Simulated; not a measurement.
# BP (F-43m): F_i (void), q = 0, part 2 of 2

Wanted: the geometry of F_i (void) at charge 0 in BP (F-43m), and the states that it brings. We take a cell of 54 host atoms with 1 F put in.

Plane-wave PAW DFT, r2SCAN; relaxation and single points of a defect supercell.

So far: Set-up; Relaxing the atoms, r2SCAN.

## (2) Relaxing the atoms, r2SCAN (continued)

Level of this step: plane-wave PAW DFT, r2SCAN; relaxation of all atoms of a defect supercell; PAW set soft_1.

Step by step:

```csv
step,energy less that of the first step (eV),largest force component (eV/Å)
1,0.0000,2.7457
2,-1.6774,1.0893
3,-2.1075,0.4571
4,-2.1550,0.0818
5,-2.1556,0.0692
6,-2.1574,0.0200
```

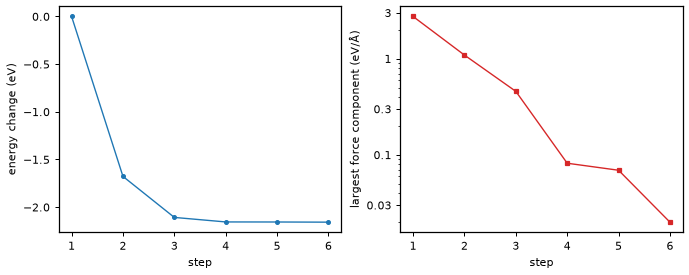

Energy and largest force along the relaxation.

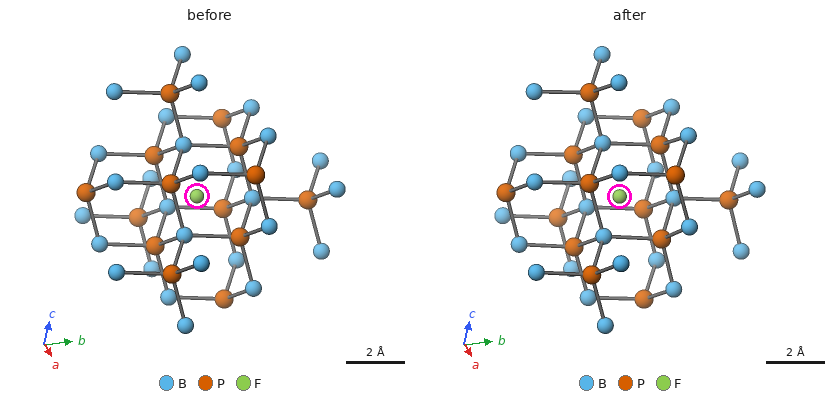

Before and after: the atoms that start within 5 Å of the centre. F55, which moves most, is ringed if it is among them.

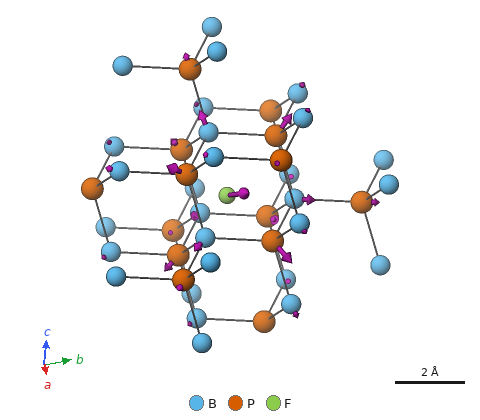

Displacements in the relaxation from the typed sites near the centre, exaggerated, the mean shift taken out; the longest in the cell stands for 0.18 Å.

The atoms that moved most (Å, from the sites as typed, ahead of the random displacement, the mean shift of all atoms taken out):

```csv
atom,dx,dy,dz,length
F55,0.077,0.099,0.132,0.182
P40,-0.009,-0.017,0.093,0.095
P54,-0.009,0.081,-0.017,0.083
P24,0.074,-0.011,-0.013,0.076
B37,0.033,0.034,-0.048,0.067
B47,0.030,-0.044,0.026,0.059
P52,-0.052,-0.002,-0.003,0.052
B5,-0.039,0.025,0.017,0.050
```

The largest force component ends at 0.0200 eV/Å, within the tolerance of 0.02 eV/Å. The energy fell by 2.16 eV, counted from the randomly displaced start.

Neighbours of F55 at the end:

```csv
atom,distance (Å)
B5,1.931
B47,1.967
B37,2.013
B41,2.187
P40,2.234
P54,2.257
P24,2.272
P52,2.404
P22,2.420
P36,2.442
```

## (3) Single point

This run also reports how far each state near the gap is spread, and the spin density at the nuclei.

Input file q0_M1.point/input.yaml:

```yaml
crystal:
  checkpoint: "../q0_M1.relax.run"
  host: checkpoint
basis:
  ecutwfc: 500
  xc_grid: 2
hamiltonian:
  xc: r2scan
  pseudopotentials: { kind: paw, paw: { folder: soft_1 } }
kpoints:
  mp_grid: { grid: [2, 2, 2], shift: [0.5, 0.5, 0.5] }
magnetization:
  spin_polarized: true
  initial_magnetization: 1
  spin_locking: { lock_magnetization: hard }
scf:
  occupations: { method: fixed }
  max_iter: 60
output:
  forces: true
  eigenvalues: true
  charged_corrections:
    epsilon: 9.31
    static_epsilon: 9.42
    defect_position: [0.75, 0.083333, 0.75]
  eigenstates: { localisation: true }
  populations: true
  efg: {}
  band_densities: [{ bands: [v1, v1] }, { bands: [c1, c1] }]
  write_density: true
  write_potential: true
  volumetric_format: npy
checkpoint:
  read: "../q0_M1.relax.run"
  write: "../q0_M1.point.run"
  compress: false
  write_wavefunctions: false
  write_every: 100000
```

Command:

```console
$ dft run input.yaml --threads 4 --pin off --max-ram 7536MiB --backend cpu --events-out ev --progress --plain --runs-dir out
```

Numbers of over 12 decimals in the logs are rounded to 6 here.

The program printed:

```text
[...]
crystal.checkpoint: the structure is that of <dir>, a `relax` run, at its step 6: its result, under r2scan at a charge of 0 e; 55 atoms read, 0 with a starting moment; crystal.structure_sha256 for this input is
[...]
Crystal: 55 atoms, lattice volume = 630.129 Å³
Basis set: ecut = 500 eV, 16049 PW (Γ), exchange–correlation on 144×144×144 points (8 copies of the dense FFT grid, shifted against one another)
Bands: 167, of which v1, the nominal top of the filled ones, is band 112 counted from 1 (111 counted from 0)
Symmetry: 1 space group operations
[...]
k-points: 4 of 8 (time reversal used)
[...]
Stability of the state it starts from, as read at its close in the collinear treatment: not read, because the mixer in use, unlike msr1, does not test its closes by its own steps (another_mixer); its run was given moments
Starting moments: Σ|m| = 1 μB on 55 of 55 sites; this step starts from the density that it was given
[...]
SCF iter   1: F=—  HF=-25553.529192 eV  |F-HF|=—  |Δ(HF+E_count)|=         —  Δρ=6.96e-7 (↑6.96e-7 ↓6.91e-7)  dr2=5.70e-9  dr2_τ=1.39e-10  dr2_m=7.00e-12  M=1.000 μB ∫|m|=1.079 μB  β_m=1.20  ethr=8.11e-12  ⟨swp⟩=3.0  Hψ=3154  notcnv=0
[...]
SCF iter   2: F=-25553.529192 eV  HF=-25553.529192 eV  |F-HF|=1.47e-9  |Δ(HF+E_count)|=   1.31e-9  Δρ=5.13e-7 (↑5.13e-7 ↓5.13e-7)  dr2=3.19e-9  dr2_τ=7.52e-11  dr2_m=1.06e-12  M=1.000 μB ∫|m|=1.079 μB  ethr=2.56e-12  ⟨swp⟩=7.0  Hψ=5422  notcnv=0
SCF 1 converged in 2 iterations: F = -25553.529192 eV  dr2 = 3.19e-9
[...]
this state was not tested for a lower state beside it, because the mixer in use, unlike msr1, does not test its closes by its own steps (another_mixer; see scf.mixing.algorithm and scf.lower_state_search)
SCF converged after 2 iterations
Magnetization: 1.0000 μB (112.0000 up, 111.0000 down)
Absolute magnetization: 1.0797 μB (∫|ρ↑−ρ↓|, with the PAW one-centre terms)
[...]
Per-site moments (μB) at R_I (Å): [(0.00694927, 0.799027), (0.00805457, 0.803870), (0.0056854, 0.801496), [... 52 left out ...]
Free energy (F): -25553.529192 eV
[...]
Internal energy: -25553.529192 eV  (E = F + TS)
E sigma→0 (E₀):  -25553.529192 eV
Fermi energy:    9.158702 (↑ 9.134750, ↓ 9.158702) eV
[...]
--- Forces (eV/Å), atoms counted from 1 ---
  atom   1  B      0.00029894    -0.00616795    -0.00647484
  atom   2  P     -0.00876702    -0.00002973    -0.00162684
  [... 2 atoms left out ...]
  atom   5  B      0.00069895    -0.00250758     0.00712936
  [... 16 atoms left out ...]
  atom  22  P     -0.01192048     0.00718067     0.00384274
  [... 1 atom left out ...]
  atom  24  P     -0.00918732    -0.00129854    -0.00060014
  [... 11 atoms left out ...]
  atom  36  P     -0.00956507     0.00151592     0.00172492
  atom  37  B      0.00652671    -0.00802662     0.00424258
  [... 3 atoms left out ...]
  atom  41  B      0.00233010    -0.00963102    -0.00605583
  [... 5 atoms left out ...]
  atom  47  B      0.01513962    -0.00889738     0.00677164
  [... 4 atoms left out ...]
  atom  52  P     -0.00660019     0.00217105     0.00254737
  [... 1 atom left out ...]
  atom  54  P     -0.00734688     0.01296282     0.00091130
  atom  55  F     -0.00859515    -0.00064655    -0.01433129
  max |Σ_I F_I| component: 9.32e-4 eV/Å
--- PAW observables at the nuclei: V_zz in 10²¹ V/m², potentials from the cell's mean, atoms counted from 1 ---
  [... 8 lines on atoms farther from the defect left out ...]
  atom   5  B  V_zz =    +0.567157   η = 0.3169   by run symmetry: allowed
            electrostatic potential = -325.509920 V   contact ρ = 485.244217 e/Å³   contact ρ_s (e/Å³): all electrons +0.052516, valence +0.079013
  [... 32 lines on atoms farther from the defect left out ...]
  atom  22  P  V_zz =    +1.032924   η = 0.6888   by run symmetry: allowed
[...]
atom  24  P  V_zz =    -1.137120   η = 0.4595   by run symmetry: allowed
[...]
atom  36  P  V_zz =    -0.986760   η = 0.6664   by run symmetry: allowed
[...]
atom  37  B  V_zz =    +0.259219   η = 0.6693   by run symmetry: allowed
[...]
atom  41  B  V_zz =    +0.073110   η = 0.7673   by run symmetry: allowed
[...]
atom  47  B  V_zz =    +0.464129   η = 0.2943   by run symmetry: allowed
[...]
atom  52  P  V_zz =    +1.056148   η = 0.8002   by run symmetry: allowed
[...]
atom  54  P  V_zz =    -1.248719   η = 0.2489   by run symmetry: allowed
[...]
atom  55  F  V_zz =    -4.570786   η = 0.5643   by run symmetry: allowed
[...]
--- Band table (eV; the first three rows and the last of 8) ---
[...]
[... further k-points left out ...]
--- Löwdin populations: 55 sites ---
  site symbol       q [e]    m [muB]
     0      B      3.6412     0.0096
     1      P      4.2825     0.0127
  [... 2 atoms left out ...]
     4      B      3.4961     0.0473
  [... 16 atoms left out ...]
    21      P      4.2944     0.0093
  [... 1 atom left out ...]
    23      P      4.2834     0.0314
  [... 11 atoms left out ...]
    35      P      4.2955     0.0066
    36      B      3.5257     0.0312
  [... 3 atoms left out ...]
    40      B      3.5702     0.0081
  [... 5 atoms left out ...]
    46      B      3.5095     0.0404
  [... 4 atoms left out ...]
    51      P      4.2933     0.0106
  [... 1 atom left out ...]
    53      P      4.2813     0.0363
    54      F      7.4513     0.1233
  spilling = 0.008425 (of n_electrons = 223.000000)
--- Band densities, each state counted as filled ---
  window                                       electrons  max residual (eV)  cut levels
  bands: [v1, v1]                    1.000000 + 1.000000             8.5e-6           0
  bands: [c1, c1]                    1.000000 + 1.000000             1.6e-5           0
```

It took 59 s on 4 threads of Arm Neoverse V1, shared host; peak memory 3 GiB; 3.8 min of CPU time.

States next to the filling edge at the first k-point, on the run's own zero (eigenstates.tsv). The participation number counts the atoms that a state is spread over, of 55; bands count from 0.

```csv
spin,band,energy (eV),occupation,participation,largest share on,share
down,105,8.117,1.00,50.4,B11,0.03
down,106,8.141,1.00,49.2,B1,0.04
down,107,8.418,1.00,48.5,F55,0.04
down,108,8.627,1.00,16.8,F55,0.17
down,109,8.729,1.00,18.4,F55,0.16
down,110,9.159,1.00,53.8,B5,0.03
down,111,9.218,0.00,52.3,B5,0.03
down,112,11.157,0.00,54.2,P42,0.02
down,113,11.162,0.00,54.3,P42,0.02
down,114,11.222,0.00,51.6,P8,0.03
down,115,11.481,0.00,51.5,P46,0.03
up,106,8.075,1.00,48.5,B1,0.04
up,107,8.391,1.00,49.0,F55,0.04
up,108,8.475,1.00,19.5,F55,0.15
up,109,8.552,1.00,19.1,F55,0.15
up,110,9.111,1.00,53.8,P36,0.02
up,111,9.135,1.00,53.8,B5,0.03
up,112,11.137,0.00,54.3,P42,0.02
up,113,11.140,0.00,54.2,P42,0.02
up,114,11.205,0.00,51.6,P8,0.03
up,115,11.463,0.00,51.7,P46,0.03
up,116,11.466,0.00,51.7,P30,0.03
```

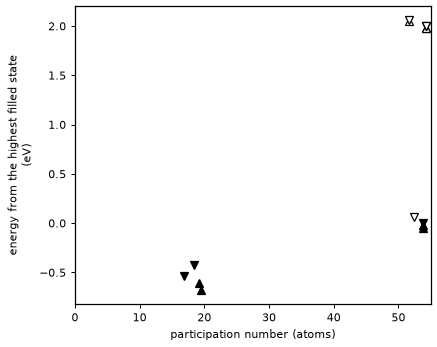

States next to the filling edge at the first k-point: energy against spread. Filled marks are occupied, open marks empty; triangles up and down are the spins.

Löwdin populations of the atoms near the centre, and their excess over far atoms of the same element, which can also hold differences between inequivalent host sites (the log counts sites from 0):

```csv
atom,distance from the centre (Å),electrons,excess
F55,0.19,7.451,-
B41,2.00,3.570,-0.062
B5,2.01,3.496,-0.137
B47,2.02,3.509,-0.123
B37,2.03,3.526,-0.107
P36,2.30,4.296,0.005
P22,2.31,4.294,0.004
P52,2.32,4.293,0.003
```

The largest moments in the atoms' spheres: F55 0.12, B5 0.03, B47 0.03, P16 0.02, P40 0.02, P28 0.02 μB.

Isotropic hyperfine couplings from the contact spin densities (Fermi contact term with core polarisation, no dipolar part), the largest:

```csv
atom,isotope,distance from the centre (Å),contact spin density (e/Å³),A (MHz)
F55,19F,0.19,0.181,113.1
P40,31P,2.36,0.141,37.9
P16,31P,3.96,0.114,30.6
P54,31P,2.35,0.106,28.6
P24,31P,2.34,0.0981,26.3
P28,31P,3.97,0.0733,19.7
P32,31P,3.96,0.0470,12.6
B5,11B,2.01,0.0525,11.2
B47,11B,2.02,0.0396,8.4
B37,11B,2.03,0.0308,6.5
```

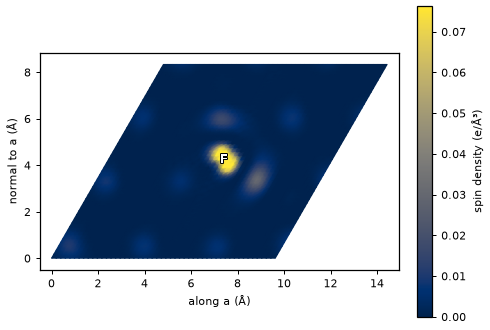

Spin density in the ac plane at fractional y = 0.083, through the centre, with atoms of F within 0.45 Å of it.

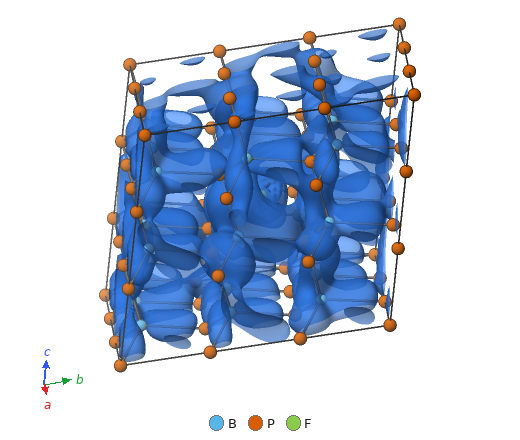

Surface of spin density = 0.003 e/Å³, which holds about 70 % of the integral of its size. Bonds to atoms that aren't drawn are left out.

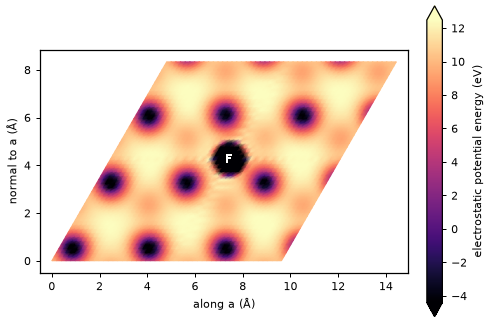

Electrostatic potential energy in the ac plane at fractional y = 0.083, through the centre, with atoms of F within 0.45 Å of it. With pseudopotentials it is smooth inside the atoms' cores, unlike the true potential.

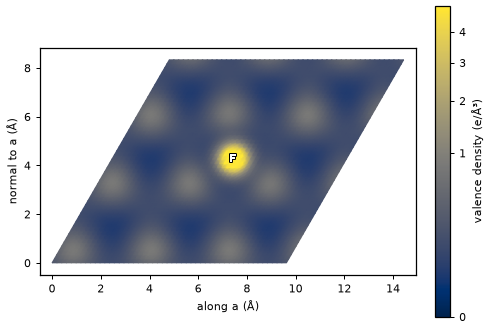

Valence density in the ac plane at fractional y = 0.083, through the centre, with atoms of F within 0.45 Å of it. It is the smooth field of the valence electrons, not physical close to the nuclei. The colour scale is stretched toward low values.

From the caveats of place-levels on the r2SCAN run of this state at a 2×2×2 shifted mesh, each cut to its opening words:

- charge 0 (1 μB): a band-filling correction moves a carrier to the host's band edge, which changes its energy by -0.026 eV
- charge 0 (1 μB): filled levels lie above empty ones at the fixed electron count
- charge 0 (1 μB): flagged: stability check not made

## (4) Results

```
charge                                                                 : 0
total moment                                                           : 1.00 μB, locked in the input
energy gained in the first finished relaxation of this state as set up : 2.16 eV, from the start as set up
largest displacement from the places given at the start                : 0.18 Å
neighbours of F55                                                      : B 1.93, B 1.97, B 2.01, B 2.19, P 2.23, P 2.26, P 2.27 Å
states at the filling edge                                             : highest filled above lowest empty
largest moment in an atom's sphere                                     : 0.12 μB on F55
```

At charge 0 the cell relaxes by 2.16 eV from its start (a figure that depends in part on that start) in its first finished relaxation; after the last one (r2SCAN) atoms stand up to 0.18 Å from the places given at the start. place-levels (r2SCAN) holds charge 0 at 1 μB, and puts (0/−1) at -0.10 eV (with band filling) above the valence top, with a gap of 1.41 eV. The energy fell by 2.157 eV from the randomly displaced start; against the sites as typed, F55 ends farthest off, by 0.18 Å, once the mean shift is taken out. Under r2SCAN at a 2×2×2 shifted mesh, the highest filled level lies above the lowest empty one, over k-points or spin channels, which fixed occupations don't describe. Under r2SCAN at a 2×2×2 shifted mesh, the place-levels run that reads this state adds a band-filling term of -0.03 eV, which it does where it finds carriers beyond a band edge of the host. Under r2SCAN the spin or a carrier reads as spread out; as far as it is, those hyperfine couplings shrink as the cell grows and aren't those of a centre alone. Keep in mind: r2SCAN makes the gap too small and tends to spread out bound carriers.

[Logs are printed without paths, hosts, clocks, repeated set-up lines and the standing remarks that a program may print on its own settings, such as how far it seeks lower states.]

[Hosts, paths, dates, database ids (printed as entryN), source tags and the programs' standing remarks are cut or masked in the printed files.]

[A defect's name tells the site on which it was built; relaxed atoms can leave that site.]

[For some hosts the program warned that the k-mesh of the response run may be too coarse for force constants and the static dielectric constant; such warnings are not shown here.]
